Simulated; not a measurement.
## H_F in KZnF3 (Pm-3m), charge 0

Aim: the structure, spin and electronic states of H_F in KZnF3 (Pm-3m) with charge 0. The model is a cell of 40 host atoms with 1 F taken out and 1 H put in.

Calculated with an electronic-structure code; plane-wave PAW DFT, PBE; relaxation and single points of a defect supercell.

### 1. The starting structure

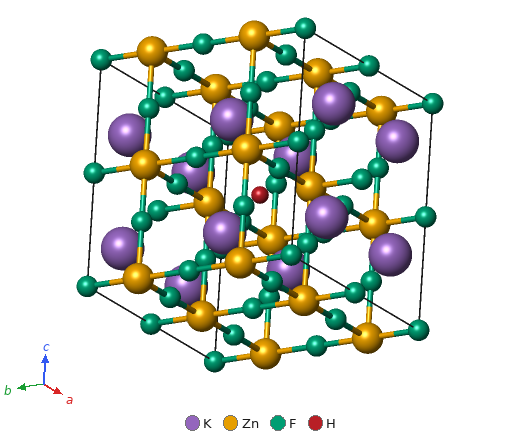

The starting structure, seen from a free direction (potassium purple, zinc orange, fluorine teal, hydrogen red). Some periodic images of atoms are drawn too.

The cell holds 40 atoms: 8 K, 8 Zn, 23 F and 1 H. Its edges and angles: a = 8.255 Å, b = 8.255 Å, c = 8.255 Å, α = 90.0°, β = 90.0°, γ = 90.0°. It derives from KZnF3 (space group Pm-3m). Nearest the centre at fractional (0.250, 0.500, 0.250): H14 at 0.00 Å, Zn2 at 2.06 Å, Zn12 at 2.06 Å, K31 at 2.92 Å, F23 at 2.92 Å, F33 at 2.92 Å, K16 at 2.92 Å, F15 at 2.92 Å.

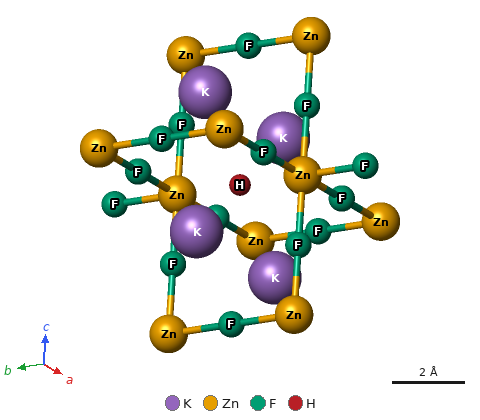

The atoms within 5 Å of the centre.

Structure file:

```xyz
40
Lattice="8.2551 0.0000 0.0000 0.0000 8.2551 0.0000 0.0000 0.0000 8.2551" Properties=species:S:1:pos:R:3 pbc="T T T"
K     0.0000    0.0000    0.0000
Zn    2.0638    2.0638    2.0638
F     0.0000    2.0638    2.0638
F     2.0638    0.0000    2.0638
F     2.0638    2.0638    0.0000
K     0.0000    0.0000    4.1275
Zn    2.0638    2.0638    6.1913
F     0.0000    2.0638    6.1913
F     2.0638    0.0000    6.1913
F     2.0638    2.0638    4.1275
K     0.0000    4.1275    0.0000
Zn    2.0638    6.1913    2.0638
F     0.0000    6.1913    2.0638
H     2.0638    4.1275    2.0638
F     2.0638    6.1913    0.0000
K     0.0000    4.1275    4.1275
Zn    2.0638    6.1913    6.1913
F     0.0000    6.1913    6.1913
F     2.0638    4.1275    6.1913
F     2.0638    6.1913    4.1275
K     4.1275    0.0000    0.0000
Zn    6.1913    2.0638    2.0638
F     4.1275    2.0638    2.0638
F     6.1913    0.0000    2.0638
F     6.1913    2.0638    0.0000
K     4.1275    0.0000    4.1275
Zn    6.1913    2.0638    6.1913
F     4.1275    2.0638    6.1913
F     6.1913    0.0000    6.1913
F     6.1913    2.0638    4.1275
K     4.1275    4.1275    0.0000
Zn    6.1913    6.1913    2.0638
F     4.1275    6.1913    2.0638
F     6.1913    4.1275    2.0638
F     6.1913    6.1913    0.0000
K     4.1275    4.1275    4.1275
Zn    6.1913    6.1913    6.1913
F     4.1275    6.1913    6.1913
F     6.1913    4.1275    6.1913
F     6.1913    6.1913    4.1275
```

The host's dielectric constants go in as inputs: 2.38 for the electrons alone, 10.61 with the ions, computed on the host (DFPT, PBE).

The cell's shortest repeat is 8.3 Å.

### 2. Geometry, PBE

Random displacements of about 0.03 Å break the site symmetry at the start, so that the relaxation can reach a distorted minimum if there is one. Forces are taken at one point at (¼, ¼, ¼).

Input file q0.relax/input.yaml:

```yaml
crystal:
  lattice:
    - [4.12753451, 0.0, 0.0]
    - [0.0, 4.12753451, 0.0]
    - [0.0, 0.0, 4.12753451]
  atoms:
    - { symbol: K, position: [0.0, 0.0, 0.0] }
    - { symbol: Zn, position: [0.5, 0.5, 0.5] }
    - { symbol: F, position: [0.0, 0.5, 0.5] }
    - { symbol: F, position: [0.5, 0.0, 0.5] }
    - { symbol: F, position: [0.5, 0.5, 0.0] }
  supercell: [2, 2, 2]
  defects: [{ substitution: { at: 13, symbol: H } }]
basis:
  ecutwfc: 420
  xc_grid: 2
hamiltonian:
  xc: pbe
kpoints:
  mp_grid: { grid: [1, 1, 1], shift: [0.25, 0.25, 0.25] }
scf:
  occupations: { method: fixed }
  max_iter: 80
output:
  forces: true
  charged_corrections: { epsilon: 2.38, static_epsilon: 10.61 }
relax:
  f_tol: 0.02
  max_steps: 80
  random_displacement: { amplitude: 0.03, seed: 601 }
checkpoint:
  write: "../q0.relax.run"
  compress: false
  write_wavefunctions: true
  write_every: 100000
```

Command:

```bash
dft run input.yaml --threads 2 --pin off --max-ram 3768MiB --backend cpu --events-out ev --progress --plain --runs-dir out
```

Numbers of over 12 decimals in the logs are rounded to 6 here.

Log:

```text
[... repeated set-up lines and file paths are left out, and long positions are rounded to six places ...]
Engine: dft, aarch64-unknown-linux-gnu
Pseudopotentials: kind: paw
Pseudopotential: K, paw, valence charge 9, recommended cutoff 420 eV (normal), K.paw
Pseudopotential: Zn, paw, valence charge 12, recommended cutoff 420 eV (normal), Zn.paw
Pseudopotential: F, paw, valence charge 7, recommended cutoff 420 eV (normal), F.paw
Pseudopotential: H, paw, valence charge 1, recommended cutoff 420 eV (normal), H.paw
Functional definition: PBE
  parameter kappa = 0.804
  parameter beta = 0.066725
  exchange = pbe_x(kappa = kappa, mu = beta*pi^2/3)
  correlation = pbe_c(beta = beta)
Crystal: 40 atoms, lattice volume = 562.551 Å³
Basis set: ecut = 420 eV, 11067 PW (Γ), exchange–correlation on 120×120×120 points (8 copies of the dense FFT grid, shifted against one another)
Bands: 205, of which v1, the nominal top of the filled ones, is band 165 counted from 1 (164 counted from 0)
Symmetry: 1 space group operations
k-points: 1
Non-local potential: K, projectors of the file, l = 0: 3, l = 1: 2, l = 2: 2
Non-local potential: Zn, projectors of the file, l = 0: 2, l = 1: 2, l = 2: 3, l = 3: 1
Non-local potential: F, projectors of the file, l = 0: 2, l = 1: 2, l = 2: 1
Non-local potential: H, projectors of the file, l = 0: 2, l = 1: 1
PAW form: soft (Blöchl's): semilocal exchange-correlation on the pseudo side does not see the compensation charge
PAW one-centre angular grid: K, 110 points (default); XC on 64 Gauss nodes
PAW one-centre angular grid: Zn, 590 points (default); XC on 64 Gauss nodes
PAW one-centre angular grid: F, 110 points (default); XC on 64 Gauss nodes
PAW one-centre angular grid: H, 110 points (default); XC on 64 Gauss nodes
Initial density: superposition of atomic densities (neutral atoms: chi_scale 0, normalization atom), corrected by the library's trained network
Initial wavefunctions: pseudopotential atomic-orbital guess
Functional: x = pbe(κ = 0.804, μ = 0.219515), c = pbe(β = 0.066725)
SCF iter   1: F=—  HF=-57496.364113 eV  |F-HF|=—  |Δ(HF+E_count)|=         —  Δρ=1.16e-3  dr2=4.78e-3  ethr=1.77e-3  ⟨swp⟩=5.0  Hψ=687  notcnv=0  defer=38
preconditioner: auto → Resta (q_TF=auto, 2.496 Å⁻¹)  ε∞=3.8  [insulator: Δε(μ)=3.856 eV  Ē_g=16.892 eV  n_scr=146 (ndim 8)  ℏωp=28.4 eV  f_vac=0.059  ε∞_Penn≈3.8]
SCF iter   2: F=—  HF=-57496.363689 eV  |F-HF|=—  |Δ(HF+E_count)|=   4.24e-4  Δρ=4.43e-4  dr2=8.25e-4  ethr=1.45e-6  ⟨swp⟩=2.0  Hψ=387  notcnv=0  defer=38
SCF iter   3: F=—  HF=-57496.364330 eV  |F-HF|=—  |Δ(HF+E_count)|=   6.41e-4  Δρ=2.39e-4  dr2=2.98e-4  ethr=2.50e-7  ⟨swp⟩=2.0  Hψ=308  notcnv=0  defer=38
SCF iter   4: F=—  HF=-57496.364422 eV  |F-HF|=—  |Δ(HF+E_count)|=   9.20e-5  Δρ=6.09e-5  dr2=4.07e-5  ethr=9.02e-8  ⟨swp⟩=2.0  Hψ=282  notcnv=0  defer=38
iter 5 did not close the SCF: its close was put off for the readings that it lacked (scf_convergence_deferred on its scf_iter line)
SCF iter   5: F=-57496.364425 eV  HF=-57496.364427 eV  |F-HF|=1.58e-6  |Δ(HF+E_count)|=   4.80e-6  Δρ=3.83e-5  dr2=9.66e-6  ethr=1.23e-8  ⟨swp⟩=2.0  Hψ=278  notcnv=0  defer=38
SCF iter   6: F=-57496.364427 eV  HF=-57496.364428 eV  |F-HF|=7.60e-7  |Δ(HF+E_count)|=   1.38e-6  Δρ=1.82e-5  dr2=1.16e-6  ethr=2.93e-9  ⟨swp⟩=2.0  Hψ=701  notcnv=0
SCF 1 converged in 6 iterations: F = -57496.364427 eV  dr2 = 1.16e-6
  greatest PAW one-centre occupation: 0.994 electrons in one spin orbital (limit 2), on the Zn atom at site 1 (counted from 0), in its partial waves of l = 2
relax step   1: F+E_penalty+E_count = -57496.36442743 eV  Δ(F+E_penalty+E_count) = +0.000e0 eV  max|allowed force component| = 7.142e-1 eV/Å  Δτ_max = 0.0000 Å  (6 SCF iters, dr2 threshold 1.00e-5 eV, accepted)
[... the SCF cycles and remarks between the steps are left out from here to the last step ...]
relax step   2: F+E_penalty+E_count = -57496.44038625 eV  Δ(F+E_penalty+E_count) = -7.596e-2 eV  max|allowed force component| = 7.136e-1 eV/Å  Δτ_max = 0.1175 Å  (6 SCF iters, dr2 threshold 3.19e-5 eV, accepted)
relax step   3: F+E_penalty+E_count = -57496.54714579 eV  Δ(F+E_penalty+E_count) = -1.068e-1 eV  max|allowed force component| = 2.539e-1 eV/Å  Δτ_max = 0.0833 Å  (6 SCF iters, dr2 threshold 3.18e-5 eV, accepted)
relax step   4: F+E_penalty+E_count = -57496.56456853 eV  Δ(F+E_penalty+E_count) = -1.742e-2 eV  max|allowed force component| = 5.394e-2 eV/Å  Δτ_max = 0.0683 Å  (7 SCF iters, dr2 threshold 8.16e-6 eV, accepted)
relax step   5: F+E_penalty+E_count = -57496.56490062 eV  Δ(F+E_penalty+E_count) = -3.321e-4 eV  max|allowed force component| = 1.292e-2 eV/Å  Δτ_max = 0.0091 Å  (7 SCF iters, accepted)
relax step   6: F+E_penalty+E_count = -57496.56495799 eV  Δ(F+E_penalty+E_count) = -5.738e-5 eV  max|allowed force component| = 1.429e-2 eV/Å  Δτ_max = 0.0027 Å  (6 SCF iters, accepted)
relax step   7: F+E_penalty+E_count = -57496.56502502 eV  Δ(F+E_penalty+E_count) = -6.703e-5 eV  max|allowed force component| = 1.463e-2 eV/Å  Δτ_max = 0.0025 Å  (5 SCF iters, accepted)
relax step   8: F+E_penalty+E_count = -57496.56557093 eV  Δ(F+E_penalty+E_count) = -5.459e-4 eV  max|allowed force component| = 2.414e-2 eV/Å  Δτ_max = 0.0224 Å  (7 SCF iters, accepted)
relax step   9: F+E_penalty+E_count = -57496.56499911 eV  Δ(F+E_penalty+E_count) = +5.718e-4 eV  max|allowed force component| = 4.263e-2 eV/Å  Δτ_max = 0.0617 Å  (7 SCF iters, dr2 threshold 5.83e-7 eV, rejected (line search))
relax step  10: F+E_penalty+E_count = -57496.56677448 eV  Δ(F+E_penalty+E_count) = -1.204e-3 eV  max|allowed force component| = 4.113e-2 eV/Å  Δτ_max = 0.0308 Å  (8 SCF iters, accepted)
relax step  11: F+E_penalty+E_count = -57496.55727753 eV  Δ(F+E_penalty+E_count) = +9.497e-3 eV  max|allowed force component| = 2.420e-1 eV/Å  Δτ_max = 0.0975 Å  (7 SCF iters, dr2 threshold 1.69e-6 eV, rejected (line search))
relax step  12: F+E_penalty+E_count = -57496.57133852 eV  Δ(F+E_penalty+E_count) = -4.564e-3 eV  max|allowed force component| = 2.308e-2 eV/Å  Δτ_max = 0.0488 Å  (9 SCF iters, accepted)
relax step  13: F+E_penalty+E_count = -57496.57213931 eV  Δ(F+E_penalty+E_count) = -8.008e-4 eV  max|allowed force component| = 8.028e-2 eV/Å  Δτ_max = 0.0493 Å  (8 SCF iters, accepted)
relax step  14: F+E_penalty+E_count = -57496.57091079 eV  Δ(F+E_penalty+E_count) = +1.229e-3 eV  max|allowed force component| = 6.765e-2 eV/Å  Δτ_max = 0.0334 Å  (7 SCF iters, dr2 threshold 2.03e-6 eV, rejected (line search))
SCF iter   1: F=—  HF=-57496.579332 eV  |F-HF|=—  |Δ(HF+E_count)|=         —  Δρ=2.26e-3  dr2=1.44e-2  ethr=3.53e-5  ⟨swp⟩=5.0  Hψ=422  notcnv=0  defer=38
SCF iter   2: F=—  HF=-57496.573892 eV  |F-HF|=—  |Δ(HF+E_count)|=   5.44e-3  Δρ=1.02e-3  dr2=2.79e-3  ethr=4.37e-6  ⟨swp⟩=2.0  Hψ=339  notcnv=0  defer=38
SCF iter   3: F=—  HF=-57496.572859 eV  |F-HF|=—  |Δ(HF+E_count)|=   1.03e-3  Δρ=2.05e-4  dr2=1.76e-4  ethr=8.44e-7  ⟨swp⟩=2.0  Hψ=310  notcnv=0  defer=38
SCF iter   4: F=—  HF=-57496.572818 eV  |F-HF|=—  |Δ(HF+E_count)|=   4.14e-5  Δρ=8.52e-5  dr2=3.35e-5  ethr=5.34e-8  ⟨swp⟩=2.0  Hψ=308  notcnv=0  defer=33
SCF iter   5: F=—  HF=-57496.573440 eV  |F-HF|=—  |Δ(HF+E_count)|=   6.22e-4  Δρ=4.43e-5  dr2=8.42e-6  ethr=1.01e-8  ⟨swp⟩=2.0  Hψ=330  notcnv=0  defer=32
SCF iter   6: F=—  HF=-57496.573439 eV  |F-HF|=—  |Δ(HF+E_count)|=   7.65e-7  Δρ=1.57e-5  dr2=1.49e-6  ethr=2.55e-9  ⟨swp⟩=2.0  Hψ=308  notcnv=0  defer=32
SCF iter   7: F=—  HF=-57496.573439 eV  |F-HF|=—  |Δ(HF+E_count)|=   2.20e-7  Δρ=4.09e-6  dr2=2.08e-7  ethr=4.53e-10  ⟨swp⟩=2.0  Hψ=308  notcnv=0  defer=32
SCF iter   8: F=-57496.573439 eV  HF=-57496.573439 eV  |F-HF|=2.61e-8  |Δ(HF+E_count)|=   3.50e-8  Δρ=2.54e-6  dr2=2.32e-8  ethr=3.03e-11  ⟨swp⟩=4.0  Hψ=540  notcnv=0
SCF 15 converged in 8 iterations: F = -57496.573439 eV  dr2 = 2.32e-8
relax step  15: F+E_penalty+E_count = -57496.57343891 eV  Δ(F+E_penalty+E_count) = -1.300e-3 eV  max|allowed force component| = 6.442e-3 eV/Å  Δτ_max = 0.0150 Å  (8 SCF iters, accepted)
NSCF: frozen V_eff on 1 k-points
the band table was solved once a step of the walk had ended and its energy, with any forces and stress, was formed, with the checks that follow a solve (915 applications of the Hamiltonian). They found nothing against the state; [...]
SCF converged after 8 iterations
Free energy (F): -57496.573439 eV
Harris-Foulkes:  -57496.573439 eV  (|F-HF|=2.61e-8)
Internal energy: -57496.573439 eV  (E = F + TS)
E sigma→0 (E₀):  -57496.573439 eV
Fermi energy:    3.566262 eV
--- Per-component energies (eV) ---
  E_band       = -1385.253225
  E_kinetic    = 7841.399102
  E_local      = -32768.180033  (includes V_loc(G=0)·N_el)
  E_nonlocal   = 6780.458235
  E_hartree    = 12945.898244
  E_xc         = -4012.979425
  E_vxc        = -4086.340739  (∫ρ·V_xc dr)
  E_paw        = -25559.471090  (= ΣΔE_a)
  E_vpaw       = -5044.411228  (= ΣTr[D̂ρ^β])
  E_aug_tail   = 0.043317  (compensation charges beyond the density's cutoff)
  E_ewald      = -22723.741787
  E_smearing   = -0.000000  (= −TS)
  E_closure    = -0.000000  (closes the sum)
  Σ components = -57496.573439   (vs F -57496.573439, Δ=0.00e0)
--- Forces (eV/Å), atoms counted from 1 ---
  atom   1  K      0.00063962     0.00035746     0.00057844
  atom   2  Zn     0.00006669    -0.00501393    -0.00045213
  atom   3  F      0.00027660     0.00012461     0.00006178
  atom   4  F      0.00025163    -0.00644284    -0.00034480
  atom   5  F     -0.00038617     0.00035620     0.00085615
  atom   6  K      0.00081725     0.00030645    -0.00044662
  atom   7  Zn     0.00079013     0.00028671    -0.00042267
  atom   8  F     -0.00007815    -0.00022367    -0.00032963
  atom   9  F      0.00008455     0.00022740     0.00010897
  atom  10  F      0.00030140    -0.00014525     0.00045707
  atom  11  K      0.00057489    -0.00035692     0.00061179
  atom  12  Zn    -0.00025504     0.00422836     0.00006997
  atom  13  F     -0.00171438     0.00165170     0.00012880
  atom  14  H     -0.00010218     0.00146612    -0.00013445
  atom  15  F      0.00010521     0.00110973    -0.00108792
  atom  16  K      0.00091315    -0.00033716    -0.00067955
  atom  17  Zn    -0.00000977    -0.00025178    -0.00001559
  atom  18  F     -0.00022976     0.00008450    -0.00031235
  atom  19  F     -0.00012881     0.00018065    -0.00022481
  atom  20  F      0.00025641     0.00155997     0.00096993
  atom  21  K     -0.00043138     0.00061867     0.00027245
  atom  22  Zn    -0.00034718     0.00086560    -0.00018082
  atom  23  F     -0.00032886     0.00042745    -0.00030008
  atom  24  F      0.00013919    -0.00071903    -0.00010852
  atom  25  F      0.00037271     0.00044693     0.00002045
  atom  26  K     -0.00061487     0.00030117    -0.00029291
  atom  27  Zn    -0.00063416    -0.00068398     0.00033807
  atom  28  F     -0.00033325     0.00021712     0.00017712
  atom  29  F     -0.00011179     0.00049049     0.00013252
  atom  30  F     -0.00007076    -0.00004842    -0.00051815
  atom  31  K     -0.00066954    -0.00078757     0.00058629
  atom  32  Zn     0.00057611     0.00004935    -0.00063221
  atom  33  F      0.00046080     0.00132519    -0.00025185
  atom  34  F      0.00000394    -0.00091809     0.00018718
  atom  35  F      0.00026026    -0.00011517     0.00056207
  atom  36  K     -0.00074343    -0.00021591    -0.00031037
  atom  37  Zn     0.00017307     0.00016450     0.00031342
  atom  38  F     -0.00034390    -0.00036138     0.00023697
  atom  39  F      0.00039725    -0.00049356    -0.00008613
  atom  40  F      0.00007325     0.00024315     0.00045947
  max |Σ_I F_I| component: 2.52e-5 eV/Å
--- Band table (eV) ---
  k-point 0: bands = ["-23.6117", "-23.6017", "-23.6007", "-23.5927", [... 197 left out ...] "14.4384", "14.4395", "14.4630", "14.4854"]
--- Relaxed structure (15 steps of the walk, 12 accepted, 0 SCFs on fresh bases) ---
  F+E_penalty+E_count = -57496.57343891 eV   max|allowed force component| = 6.442e-3 eV/Å
  atoms:
    - { symbol: K, position: [0.007666, 0.001124, 0.007602] }
    - { symbol: Zn, position: [0.250208, 0.292322, 0.250140] }
    - { symbol: F, position: [0.002934, 0.254752, 0.250049] }
    - { symbol: F, position: [0.250205, -0.016480, 0.250267] }
    - { symbol: F, position: [0.250440, 0.254638, 0.002881] }
    - { symbol: K, position: [0.007584, 0.001051, 0.492747] }
    - { symbol: Zn, position: [0.250232, 0.250413, 0.750135] }
    - { symbol: F, position: [0.000547, 0.250453, 0.750383] }
    - { symbol: F, position: [0.250040, 0.000703, 0.749970] }
    - { symbol: F, position: [0.250043, 0.254859, 0.497466] }
    - { symbol: K, position: [-0.007368, 0.501501, -0.007401] }
    - { symbol: Zn, position: [0.250192, 0.734895, 0.250133] }
    - { symbol: F, position: [-0.002088, 0.740159, 0.250040] }
    - { symbol: H, position: [0.250180, 0.506268, 0.250036] }
    - { symbol: F, position: [0.250350, 0.740294, -0.002152] }
    - { symbol: K, position: [-0.007265, 0.501508, 0.507655] }
    - { symbol: Zn, position: [0.250205, 0.748848, 0.750145] }
    - { symbol: F, position: [-0.000193, 0.749956, 0.750248] }
    - { symbol: F, position: [0.250424, 0.498002, 0.750316] }
    - { symbol: F, position: [0.250002, 0.739895, 0.502448] }
    - { symbol: K, position: [0.492801, 0.001031, 0.007585] }
    - { symbol: Zn, position: [0.750190, 0.250412, 0.250167] }
    - { symbol: F, position: [0.497537, 0.254739, 0.250317] }
    - { symbol: F, position: [0.750134, 0.000715, 0.250250] }
    - { symbol: F, position: [0.750103, 0.250128, 0.000467] }
    - { symbol: K, position: [0.492776, 0.000916, 0.492729] }
    - { symbol: Zn, position: [0.750241, 0.247003, 0.750163] }
    - { symbol: F, position: [0.499938, 0.250046, 0.750036] }
    - { symbol: F, position: [0.750447, 0.000864, 0.749984] }
    - { symbol: F, position: [0.750421, 0.250355, 0.499868] }
    - { symbol: K, position: [0.507697, 0.501541, -0.007329] }
    - { symbol: Zn, position: [0.750207, 0.748849, 0.250133] }
    - { symbol: F, position: [0.502512, 0.740028, 0.250187] }
    - { symbol: F, position: [0.750241, 0.498015, 0.250018] }
    - { symbol: F, position: [0.750051, 0.750258, -0.000281] }
    - { symbol: K, position: [0.507772, 0.501547, 0.507686] }
    - { symbol: Zn, position: [0.750205, 0.754174, 0.750119] }
    - { symbol: F, position: [0.500609, 0.750301, 0.749960] }
    - { symbol: F, position: [0.750065, 0.499815, 0.750246] }
    - { symbol: F, position: [0.750275, 0.749985, 0.500516] }
```

Wall time 1.9 min (2 threads of Arm Neoverse V2, shared host); peak memory 0.97 GiB; 3.7 min of CPU time.

(Part 1 of 2 ends here.)

[Logs are printed without paths, hosts, clocks, repeated set-up lines and the standing remarks that a program may print on its own settings, such as how far it seeks lower states.]

[Hosts, paths, dates, database ids (printed as entryN), source tags and the programs' standing remarks are cut or masked in the printed files.]

[A defect's name tells the site on which it was built; relaxed atoms can leave that site.]

[For some hosts the program warned that the k-mesh of the response run may be too coarse for force constants and the static dielectric constant; such warnings are not shown here.]
